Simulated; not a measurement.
**Geometry relaxation, with input and output: ZrO (part 1 of 2)**

System: ZrO (slab, 10 atoms in the cell).
Method: DFT PBEsol, scalar-relativistic, plane waves, PAW, no spin polarisation.

The structure derives from an entry of the Crystallography Open Database. The input holds or restrains some coordinates. Forces given for the steps count only the free coordinates. It belongs to a series of runs on one base structure; here: clean surface, atoms relaxed.

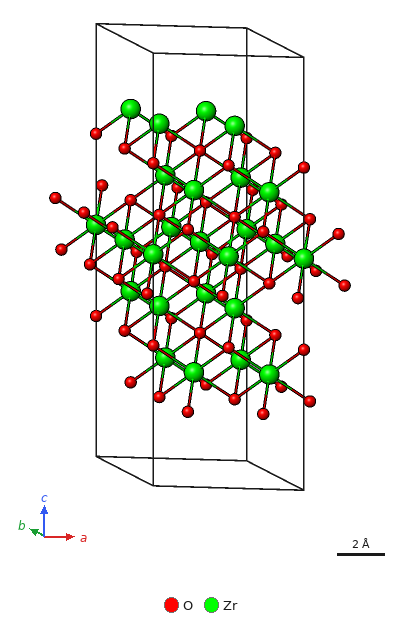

Figure 1. The structure as given in the input (ball-and-stick view of the 2 × 2 repeat of the cell, with the vacuum cut short, seen slightly off an axis; bonded neighbours outside the cell are drawn too). An atom can appear more than once, as a periodic image.

Input file:
```yaml
crystal:
  lattice:
    - [3.26683333, 0.0, 0.0]
    - [-1.63341666, 2.82916065, 0.0]
    - [0.0, 0.0, 32.0031122337]
  atoms:
    - { symbol: O, position: [0.33333333, 0.66666667, 0.31246961] }
    - { symbol: Zr, position: [0.66666667, 0.33333333, 0.35414303] }
    - { symbol: O, position: [0.0, 0.0, 0.39581645] }
    - { symbol: Zr, position: [0.33333333, 0.66666667, 0.43748987] }
    - { symbol: O, position: [0.66666667, 0.33333333, 0.47916329] }
    - { symbol: Zr, position: [0.0, 0.0, 0.52083671] }
    - { symbol: O, position: [0.33333333, 0.66666667, 0.56251013] }
    - { symbol: Zr, position: [0.66666667, 0.33333333, 0.60418355] }
    - { symbol: O, position: [0.0, 0.0, 0.64585697] }
    - { symbol: Zr, position: [0.33333333, 0.66666667, 0.68753039] }
basis:
  ecutwfc: 420.0
  fft_grid_basis: typed
kpoints:
  mp_grid: { grid: [9, 9, 1] }
hamiltonian:
  xc: pbesol
scf:
  occupations: { method: gaussian, width: 0.05 }
output:
  forces: true
  eigenvalues: true
efield:
  axis: 3
  dipole_correction: true
  ramp_width: 0.04
relax:
  adjacent_minimum: "off"
  f_tol: 0.04
  max_steps: 40
  constraints: [{ sites: [0, 1, 2, 3, 4] }]
```

Hardware: 1 thread of Intel Xeon (Granite Rapids), 32 GiB of memory available, shared host.

Command:
```bash
dft run input.yaml --threads 1 --pin off --max-ram 2211MiB --backend cpu --events-out ev --progress --plain --runs-dir out
```

Output:
```
Engine: dft, x86_64-unknown-linux-gnu
Pseudopotentials: kind: paw
Pseudopotential: O, paw, valence charge 6, recommended cutoff 420 eV (normal), O.paw
Pseudopotential: Zr, paw, valence charge 12, recommended cutoff 420 eV (normal), Zr.paw
Functional definition: PBEsol
  exchange = pbesol_x
  correlation = pbesol_c
Crystal: 10 atoms, lattice volume = 295.785 Å³
Basis set: ecut = 420 eV, 5903 PW (Γ), exchange–correlation on 48×48×432 points (8 copies of the dense FFT grid, shifted against one another)
Bands: 55, of which v1, the nominal top of the filled ones, is band 45 counted from 1 (44 counted from 0)
Symmetry: 6 space group operations
Space group: P3m1 (ITA 156), of the structure as read, at distance tolerance 6.7e-5 Å
k-points: 12 of 81 (time reversal used)
Non-local potential: O, projectors of the file, l = 0: 2, l = 1: 2, l = 2: 1
Non-local potential: Zr, projectors of the file, l = 0: 3, l = 1: 2, l = 2: 2, l = 3: 2
PAW form: soft (Blöchl's): semilocal exchange-correlation on the pseudo side does not see the compensation charge
PAW frozen core: O, regenerated for the run's functional, and the local potential with it (the file was generated under x = pbe(κ = 0.804, μ = 0.2195149727645171), c = pbe(β = 0.06672455060314922))
PAW frozen core: Zr, regenerated for the run's functional, and the local potential with it (the file was generated under x = pbe(κ = 0.804, μ = 0.2195149727645171), c = pbe(β = 0.06672455060314922))
PAW one-centre angular grid: O, 110 points (default); XC on 64 Gauss nodes
PAW one-centre angular grid: Zr, 590 points (default); XC on 64 Gauss nodes
Initial density: superposition of atomic densities (neutral atoms: chi_scale 0, normalization atom), corrected by the library's trained network
Initial wavefunctions: pseudopotential atomic-orbital guess
Functional: x = pbesol(κ = 0.804, μ = 0.12345679012345678), c = pbesol(β = 0.046)
SCF iter   1: F=—  HF=-23457.082567 eV  |F-HF|=—  |Δ(HF+E_count)|=         —  Δρ=1.90e-2  dr2=4.96e1  ethr=1.77e-3  p=0.045 e·Å  D=2.74e-2 V/Å  ΔV_dip=-0.88 eV  dr2_dipole=2.25e1  V_vac-E_F(+/−)=5.81/6.69 eV  ⟨swp⟩=8.3  Hψ=3083  notcnv=0
efield: sawtooth ramp at fractional position 0.9800 (placed from the atoms, in the widest stretch of the axis that holds none; the zero of the levels goes with the place), width 0.0400; the density the first Hamiltonian is built on has a dipole p = 0.045 e·Å; the dipole correction subtracts the counter field D = 2.74e-2 V/Å, which shifts the + side's vacuum level by -0.88 eV against the − side's; the planar-averaged density in the ramp window peaks in size at 6.4e-6 e/Å³
preconditioner: auto → LDOS  [metal: Δε(μ)=0.020 eV  Ē_g=9.606 eV  σ=0.050 eV  W_gap=0.22  n_scr=40 (ndim 8)  ℏωp=15.3 eV  f_vac=0.525  D(μ)=9.73/eV (n_scr^D=90)  β→1.0]
SCF iter   2: F=—  HF=-23456.674758 eV  |F-HF|=—  |Δ(HF+E_count)|=   4.08e-1  Δρ=9.70e-3  dr2=3.14e0  ethr=1.77e-3  p=0.153 e·Å  D=9.38e-2 V/Å  ΔV_dip=-3.00 eV  dr2_dipole=8.83e-1  V_vac-E_F(+/−)=4.07/7.07 eV  ⟨swp⟩=3.9  Hψ=1255  notcnv=0  defer=48
SCF iter   3: F=—  HF=-23456.546705 eV  |F-HF|=—  |Δ(HF+E_count)|=   1.28e-1  Δρ=2.48e-3  dr2=2.34e-1  ethr=1.77e-3  p=0.118 e·Å  D=7.24e-2 V/Å  ΔV_dip=-2.32 eV  dr2_dipole=7.05e-2  V_vac-E_F(+/−)=4.54/6.86 eV  ⟨swp⟩=2.4  Hψ=902  notcnv=0  defer=48
SCF iter   4: F=—  HF=-23456.544513 eV  |F-HF|=—  |Δ(HF+E_count)|=   2.19e-3  Δρ=1.05e-3  dr2=3.54e-2  ethr=2.60e-4  p=0.124 e·Å  D=7.59e-2 V/Å  ΔV_dip=-2.43 eV  dr2_dipole=4.90e-7  V_vac-E_F(+/−)=4.48/6.91 eV  ⟨swp⟩=2.9  Hψ=907  notcnv=0  defer=35
SCF iter   5: F=—  HF=-23456.543226 eV  |F-HF|=—  |Δ(HF+E_count)|=   1.29e-3  Δρ=3.64e-4  dr2=2.01e-3  ethr=3.93e-5  p=0.124 e·Å  D=7.59e-2 V/Å  ΔV_dip=-2.43 eV  dr2_dipole=2.42e-5  V_vac-E_F(+/−)=4.48/6.91 eV  ⟨swp⟩=2.0  Hψ=762  notcnv=0  defer=35
SCF iter   6: F=—  HF=-23456.543147 eV  |F-HF|=—  |Δ(HF+E_count)|=   7.93e-5  Δρ=9.00e-5  dr2=9.34e-5  ethr=2.23e-6  p=0.124 e·Å  D=7.59e-2 V/Å  ΔV_dip=-2.43 eV  dr2_dipole=5.62e-5  V_vac-E_F(+/−)=4.48/6.91 eV  ⟨swp⟩=2.6  Hψ=897  notcnv=0  defer=35
SCF iter   7: F=-23456.543153 eV  HF=-23456.543156 eV  |F-HF|=3.12e-6  |Δ(HF+E_count)|=   9.01e-6  Δρ=3.77e-5  dr2=8.20e-6  ethr=4.44e-8  p=0.125 e·Å  D=7.64e-2 V/Å  ΔV_dip=-2.44 eV  dr2_dipole=3.89e-7  V_vac-E_F(+/−)=4.47/6.91 eV  ⟨swp⟩=17.2  Hψ=3507  notcnv=0
SCF 1 converged in 7 iterations: F = -23456.543153 eV  dr2 = 8.20e-6
  greatest PAW one-centre occupation: 0.996 electrons in one spin orbital (limit 2), on the Zr atom at site 9 (counted from 0), in its partial waves of l = 0
relax step   1: F+E_penalty+E_count = -23456.54315268 eV  Δ(F+E_penalty+E_count) = +0.000e0 eV  max|allowed force component| = 6.576e-1 eV/Å  Δτ_max = 0.0000 Å  (7 SCF iters, dr2 threshold 4.00e-5 eV, accepted)
Initial density: handed on by an earlier stage of this run
Initial wavefunctions: those handed on with the density
iter 1 solved again at ethr=2.08e-3 eV; its pass at ethr=3.10e-3 eV (dr2=1.87e0 eV) is discarded
SCF iter   1: F=—  HF=-23456.716354 eV  |F-HF|=—  |Δ(HF+E_count)|=         —  Δρ=7.63e-3  dr2=1.47e0  ethr=2.08e-3  p=0.125 e·Å  D=7.64e-2 V/Å  ΔV_dip=-2.44 eV  dr2_dipole=1.90e-1  V_vac-E_F(+/−)=4.47/6.92 eV  ⟨swp⟩=1.1  Hψ=2406  notcnv=0  defer=11
efield: sawtooth ramp at fractional position 0.9800 (handed on by an earlier solve), width 0.0400; the density the first Hamiltonian is built on has a dipole p = 0.125 e·Å; the dipole correction subtracts the counter field D = 7.64e-2 V/Å, which shifts the + side's vacuum level by -2.44 eV against the − side's; the planar-averaged density in the ramp window peaks in size at 2.3e-6 e/Å³
preconditioner: auto → LDOS  [metal: Δε(μ)=0.014 eV  Ē_g=9.782 eV  σ=0.050 eV  W_gap=0.16  n_scr=40 (ndim 8)  ℏωp=15.3 eV  f_vac=0.533  D(μ)=8.42/eV (n_scr^D=52)  β→1.0]
SCF iter   2: F=—  HF=-23456.659520 eV  |F-HF|=—  |Δ(HF+E_count)|=   5.68e-2  Δρ=3.14e-3  dr2=9.57e-2  ethr=1.63e-3  p=0.129 e·Å  D=7.87e-2 V/Å  ΔV_dip=-2.52 eV  dr2_dipole=1.04e-2  V_vac-E_F(+/−)=4.41/6.93 eV  ⟨swp⟩=2.7  Hψ=766  notcnv=0  defer=15
SCF iter   3: F=—  HF=-23456.653895 eV  |F-HF|=—  |Δ(HF+E_count)|=   5.62e-3  Δρ=1.79e-3  dr2=3.17e-2  ethr=1.06e-4  p=0.126 e·Å  D=7.70e-2 V/Å  ΔV_dip=-2.46 eV  dr2_dipole=1.67e-4  V_vac-E_F(+/−)=4.46/6.93 eV  ⟨swp⟩=2.9  Hψ=1275  notcnv=0  defer=38
SCF iter   4: F=—  HF=-23456.648021 eV  |F-HF|=—  |Δ(HF+E_count)|=   5.87e-3  Δρ=5.01e-4  dr2=3.29e-3  ethr=3.52e-5  p=0.126 e·Å  D=7.70e-2 V/Å  ΔV_dip=-2.47 eV  dr2_dipole=7.00e-4  V_vac-E_F(+/−)=4.45/6.92 eV  ⟨swp⟩=2.5  Hψ=1130  notcnv=0  defer=38
SCF iter   5: F=—  HF=-23456.648232 eV  |F-HF|=—  |Δ(HF+E_count)|=   2.12e-4  Δρ=1.76e-4  dr2=2.78e-4  ethr=3.66e-6  p=0.125 e·Å  D=7.63e-2 V/Å  ΔV_dip=-2.44 eV  dr2_dipole=5.16e-5  V_vac-E_F(+/−)=4.47/6.91 eV  ⟨swp⟩=2.2  Hψ=855  notcnv=0  defer=40
SCF iter   6: F=—  HF=-23456.648290 eV  |F-HF|=—  |Δ(HF+E_count)|=   5.76e-5  Δρ=7.30e-5  dr2=3.93e-5  ethr=3.09e-7  p=0.124 e·Å  D=7.59e-2 V/Å  ΔV_dip=-2.43 eV  dr2_dipole=1.95e-8  V_vac-E_F(+/−)=4.49/6.91 eV  ⟨swp⟩=2.2  Hψ=944  notcnv=0  defer=40
SCF iter   7: F=-23456.648291 eV  HF=-23456.648295 eV  |F-HF|=3.47e-6  |Δ(HF+E_count)|=   4.93e-6  Δρ=3.59e-5  dr2=6.89e-6  ethr=3.00e-8  p=0.124 e·Å  D=7.56e-2 V/Å  ΔV_dip=-2.42 eV  dr2_dipole=6.42e-7  V_vac-E_F(+/−)=4.50/6.91 eV  ⟨swp⟩=15.2  Hψ=3330  notcnv=0
SCF 2 converged in 7 iterations: F = -23456.648291 eV  dr2 = 6.89e-6
relax step   2: F+E_penalty+E_count = -23456.64829131 eV  Δ(F+E_penalty+E_count) = -1.051e-1 eV  max|allowed force component| = 2.073e-1 eV/Å  Δτ_max = 0.1947 Å  (7 SCF iters, dr2 threshold 2.70e-5 eV, accepted)
SCF iter   1: F=—  HF=-23456.739452 eV  |F-HF|=—  |Δ(HF+E_count)|=         —  Δρ=8.20e-3  dr2=3.15e0  ethr=3.10e-3  p=0.124 e·Å  D=7.56e-2 V/Å  ΔV_dip=-2.42 eV  dr2_dipole=8.41e-1  V_vac-E_F(+/−)=4.51/6.93 eV  ⟨swp⟩=4.2  Hψ=1649  notcnv=0  defer=2
efield: sawtooth ramp at fractional position 0.9800 (handed on by an earlier solve), width 0.0400; the density the first Hamiltonian is built on has a dipole p = 0.124 e·Å; the dipole correction subtracts the counter field D = 7.56e-2 V/Å, which shifts the + side's vacuum level by -2.42 eV against the − side's; the planar-averaged density in the ramp window peaks in size at 1.7e-6 e/Å³
preconditioner: auto → LDOS  [metal: Δε(μ)=0.036 eV  Ē_g=9.834 eV  σ=0.050 eV  W_gap=0.37  n_scr=40 (ndim 8)  ℏωp=15.3 eV  f_vac=0.538  D(μ)=8.70/eV (n_scr^D=64)  β→1.0]
SCF iter   2: F=—  HF=-23456.687854 eV  |F-HF|=—  |Δ(HF+E_count)|=   5.16e-2  Δρ=2.42e-3  dr2=2.55e-2  ethr=3.10e-3  p=0.129 e·Å  D=7.87e-2 V/Å  ΔV_dip=-2.52 eV  dr2_dipole=7.29e-4  V_vac-E_F(+/−)=4.41/6.93 eV  ⟨swp⟩=1.1  Hψ=769  notcnv=0  defer=8
SCF iter   3: F=—  HF=-23456.682523 eV  |F-HF|=—  |Δ(HF+E_count)|=   5.33e-3  Δρ=1.35e-3  dr2=9.67e-3  ethr=2.84e-5  p=0.126 e·Å  D=7.70e-2 V/Å  ΔV_dip=-2.46 eV  dr2_dipole=6.96e-4  V_vac-E_F(+/−)=4.47/6.94 eV  ⟨swp⟩=3.0  Hψ=1406  notcnv=0  defer=45
SCF iter   4: F=—  HF=-23456.680653 eV  |F-HF|=—  |Δ(HF+E_count)|=   1.87e-3  Δρ=3.37e-4  dr2=1.22e-3  ethr=1.07e-5  p=0.125 e·Å  D=7.67e-2 V/Å  ΔV_dip=-2.46 eV  dr2_dipole=3.56e-5  V_vac-E_F(+/−)=4.47/6.93 eV  ⟨swp⟩=2.4  Hψ=1112  notcnv=0  defer=45
SCF iter   5: F=—  HF=-23456.680694 eV  |F-HF|=—  |Δ(HF+E_count)|=   4.10e-5  Δρ=1.14e-4  dr2=1.89e-4  ethr=1.36e-6  p=0.124 e·Å  D=7.58e-2 V/Å  ΔV_dip=-2.43 eV  dr2_dipole=3.34e-5  V_vac-E_F(+/−)=4.49/6.92 eV  ⟨swp⟩=2.4  Hψ=1006  notcnv=0  defer=45
SCF iter   6: F=—  HF=-23456.680713 eV  |F-HF|=—  |Δ(HF+E_count)|=   1.85e-5  Δρ=4.43e-5  dr2=2.15e-5  ethr=2.10e-7  p=0.123 e·Å  D=7.54e-2 V/Å  ΔV_dip=-2.41 eV  dr2_dipole=4.00e-6  V_vac-E_F(+/−)=4.51/6.92 eV  ⟨swp⟩=1.9  Hψ=696  notcnv=0  defer=45
SCF iter   7: F=-23456.680716 eV  HF=-23456.680718 eV  |F-HF|=1.28e-6  |Δ(HF+E_count)|=   4.80e-6  Δρ=1.34e-5  dr2=2.18e-6  ethr=2.98e-9  p=0.123 e·Å  D=7.51e-2 V/Å  ΔV_dip=-2.40 eV  dr2_dipole=7.80e-8  V_vac-E_F(+/−)=4.52/6.92 eV  ⟨swp⟩=15.9  Hψ=3688  notcnv=0
SCF 3 converged in 7 iterations: F = -23456.680716 eV  dr2 = 2.18e-6
relax step   3: F+E_penalty+E_count = -23456.68071649 eV  Δ(F+E_penalty+E_count) = -3.243e-2 eV  max|allowed force component| = 1.466e-1 eV/Å  Δτ_max = 0.1515 Å  (7 SCF iters, dr2 threshold 2.69e-6 eV, accepted)
SCF iter   1: F=—  HF=-23456.685725 eV  |F-HF|=—  |Δ(HF+E_count)|=         —  Δρ=1.52e-3  dr2=8.66e-2  ethr=1.09e-3  p=0.123 e·Å  D=7.51e-2 V/Å  ΔV_dip=-2.40 eV  dr2_dipole=2.24e-2  V_vac-E_F(+/−)=4.51/6.92 eV  ⟨swp⟩=2.0  Hψ=993  notcnv=0  defer=49
efield: sawtooth ramp at fractional position 0.9800 (handed on by an earlier solve), width 0.0400; the density the first Hamiltonian is built on has a dipole p = 0.123 e·Å; the dipole correction subtracts the counter field D = 7.51e-2 V/Å, which shifts the + side's vacuum level by -2.40 eV against the − side's; the planar-averaged density in the ramp window peaks in size at 1.6e-6 e/Å³
preconditioner: auto → LDOS  [insulator: Δε(μ)=0.069 eV  Ē_g=9.812 eV  σ=0.050 eV  W_gap=0.67  n_scr=40 (ndim 8)  ℏωp=15.3 eV  f_vac=0.536  D(μ)=6.75/eV (n_scr^D=20)  ε∞_Penn≈3.4  β→1.0]
SCF iter   2: F=—  HF=-23456.683962 eV  |F-HF|=—  |Δ(HF+E_count)|=   1.76e-3  Δρ=6.02e-4  dr2=1.16e-3  ethr=9.62e-5  p=0.123 e·Å  D=7.50e-2 V/Å  ΔV_dip=-2.40 eV  dr2_dipole=1.38e-4  V_vac-E_F(+/−)=4.51/6.91 eV  ⟨swp⟩=1.4  Hψ=778  notcnv=0  defer=45
SCF iter   3: F=—  HF=-23456.683771 eV  |F-HF|=—  |Δ(HF+E_count)|=   1.91e-4  Δρ=2.98e-4  dr2=3.31e-4  ethr=1.29e-6  p=0.123 e·Å  D=7.52e-2 V/Å  ΔV_dip=-2.41 eV  dr2_dipole=1.07e-5  V_vac-E_F(+/−)=4.51/6.92 eV  ⟨swp⟩=3.0  Hψ=1352  notcnv=0  defer=45
SCF iter   4: F=—  HF=-23456.683701 eV  |F-HF|=—  |Δ(HF+E_count)|=   7.00e-5  Δρ=4.09e-5  dr2=2.49e-5  ethr=3.68e-7  p=0.123 e·Å  D=7.51e-2 V/Å  ΔV_dip=-2.40 eV  dr2_dipole=1.00e-5  V_vac-E_F(+/−)=4.51/6.91 eV  ⟨swp⟩=2.3  Hψ=1117  notcnv=0  defer=45
SCF iter   5: F=-23456.683701 eV  HF=-23456.683701 eV  |F-HF|=1.09e-8  |Δ(HF+E_count)|=   8.25e-9  Δρ=1.52e-5  dr2=7.52e-7  ethr=2.37e-9  p=0.123 e·Å  D=7.51e-2 V/Å  ΔV_dip=-2.40 eV  dr2_dipole=1.98e-8  V_vac-E_F(+/−)=4.51/6.91 eV  ⟨swp⟩=14.7  Hψ=3823  notcnv=0
SCF 4 converged in 5 iterations: F = -23456.683701 eV  dr2 = 7.52e-7
relax step   4: F+E_penalty+E_count = -23456.68370113 eV  Δ(F+E_penalty+E_count) = -2.985e-3 eV  max|allowed force component| = 3.525e-2 eV/Å  Δτ_max = 0.0244 Å  (5 SCF iters, dr2 threshold 2.14e-6 eV, accepted)
iter 1 solved again at ethr=8.20e-10 eV; its pass at ethr=3.10e-3 eV (dr2=7.38e-7 eV) is discarded
SCF iter   1: F=—  HF=-23456.683608 eV  |F-HF|=—  |Δ(HF+E_count)|=         —  Δρ=1.52e-5  dr2=7.37e-7  ethr=8.20e-10  p=0.123 e·Å  D=7.51e-2 V/Å  ΔV_dip=-2.40 eV  dr2_dipole=1.68e-8  V_vac-E_F(+/−)=4.51/6.91 eV  ⟨swp⟩=1.0  Hψ=1632  notcnv=0
efield: sawtooth ramp at fractional position 0.9800 (handed on by an earlier solve), width 0.0400; the density the first Hamiltonian is built on has a dipole p = 0.123 e·Å; the dipole correction subtracts the counter field D = 7.51e-2 V/Å, which shifts the + side's vacuum level by -2.40 eV against the − side's; the planar-averaged density in the ramp window peaks in size at 1.6e-6 e/Å³
preconditioner: auto → LDOS  [insulator: Δε(μ)=0.069 eV  Ē_g=9.812 eV  σ=0.050 eV  W_gap=0.67  n_scr=40 (ndim 8)  ℏωp=15.3 eV  f_vac=0.536  D(μ)=6.96/eV (n_scr^D=20)  ε∞_Penn≈3.4  β→1.0]
SCF iter   2: F=—  HF=-23456.683702 eV  |F-HF|=—  |Δ(HF+E_count)|=   9.39e-5  Δρ=8.88e-6  dr2=3.53e-7  ethr=8.19e-10  p=0.123 e·Å  D=7.51e-2 V/Å  ΔV_dip=-2.40 eV  dr2_dipole=9.81e-8  V_vac-E_F(+/−)=4.51/6.91 eV  ⟨swp⟩=2.0  Hψ=1100  notcnv=0
SCF iter   3: F=-23456.683702 eV  HF=-23456.683702 eV  |F-HF|=3.22e-8  |Δ(HF+E_count)|=  7.39e-10  Δρ=1.92e-6  dr2=3.88e-8  ethr=1.11e-10  p=0.123 e·Å  D=7.51e-2 V/Å  ΔV_dip=-2.40 eV  dr2_dipole=1.14e-8  V_vac-E_F(+/−)=4.51/6.91 eV  ⟨swp⟩=4.8  Hψ=3202  notcnv=0
SCF 5 converged in 3 iterations: F = -23456.683702 eV  dr2 = 3.88e-8
relax step   5: F+E_penalty+E_count = -23456.68370160 eV  Δ(F+E_penalty+E_count) = -4.668e-7 eV  max|allowed force component| = 3.530e-2 eV/Å  Δτ_max = 0.0000 Å  (3 SCF iters, accepted)
```

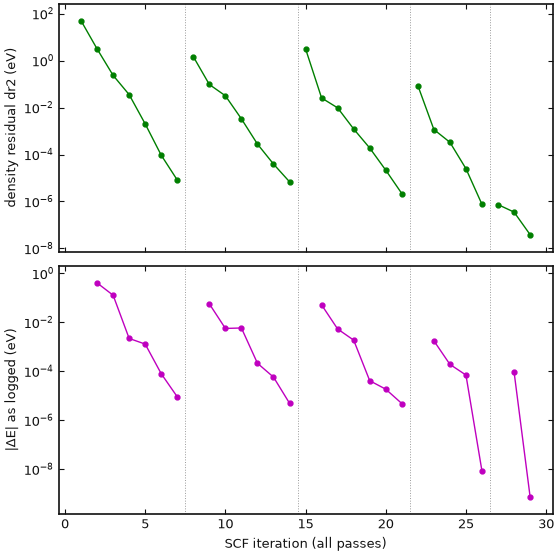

Figure 2. Convergence of the self-consistent field: density residual dr2 and size of the energy change against the SCF iteration. The dotted lines part the SCF passes of the relaxation: geometry steps, rejected trials and re-solves on a re-selected basis. The 5 passes take 3 to 7 iterations each, 29 in all.

The PBEsol relaxation behind this (10 atoms in its input) took 46 s (wall time) on one thread of Intel Xeon 6975P-C (Granite Rapids). The machine was shared, so the time is rough. The program was a development build.
